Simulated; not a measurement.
In doubt: one-shot GW on d or f shells is unsure, so the values of those runs are not to be relied on; masses and optical values from hybrid runs of this build are listed as unsure (in some of the runs), which bears on the screening that GW takes from such a start.

NaFeN (P6_3mc), computed twice by G0W0.

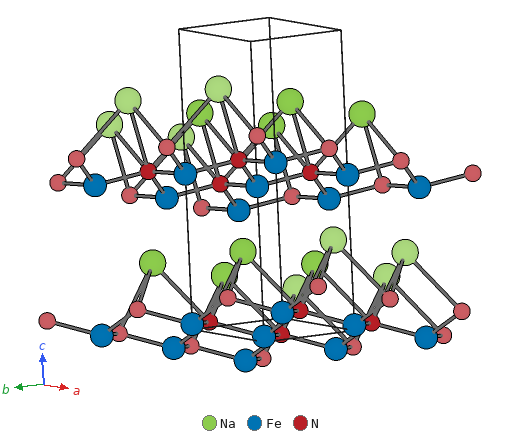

The structure (sodium green, iron blue, nitrogen red). 2×2×1 cells are drawn. Some periodic images of atoms are drawn too.

```xyz
6
Lattice="2.9792 0.0000 0.0000 -1.4896 2.5801 0.0000 0.0000 0.0000 9.6776" Properties=species:S:1:pos:R:3 pbc="T T T"
Na    1.4896    0.8600    7.3616
Na    0.0000    1.7200    2.5229
Fe    0.0000    0.0000    5.0146
Fe    0.0000    0.0000    0.1758
N     0.0000    1.7200    5.4754
N     1.4896    0.8600    0.6366
```

The cell and positions are those that the Materials Project relaxed with its own functionals (PBE, PBE+U or r2SCAN), kept fixed.

The first (start PBE, 6×6×2 mesh, 589 empty bands, screening to 230 eV, PAW set soft_1 files; 1 × NVIDIA H100 80GB HBM3 (shared by 6 runs) with 3 threads of AMD EPYC 7R13 (Zen 3), shared host) gave, on its mesh: starting gap 0.34 eV, G0W0 gap 0.62 eV, RPA ε∞ (mean) 24.21, 68 s.

The second gave: starting gap 1.19 eV, G0W0 gap 1.06 eV, RPA ε∞ (mean) 14.42, 91 s.

What was changed in the input? Choose among start, files, mesh, bands and cutoff, frequency model or another key.

Changed: start from PBE to HSE06. A jump of this size in the start, with ε∞ moving the other way, marks another functional. Other changes could give like numbers; this is the one that was made.

Limits: not at the basis limit; no spin polarisation; d states lean on the start; coarse k mesh.

[Paths, hosts, dates, memory and timing lines, banners, echoed tables and standing remarks are left out of the program output.]

[Logs are printed without paths, hosts, clocks, repeated set-up lines and the standing remarks that a program may print on its own settings, such as how far it seeks lower states.]

[Runs of the session that timed out or met a known fault of the program may be left out.]

[Cells called generated may have been cut or substituted from an entry of the Crystallography Open Database or the Materials Project.]

[Hosts, paths, dates, database ids (printed as entryN), source tags and the programs' standing remarks are cut or masked in the printed files.]
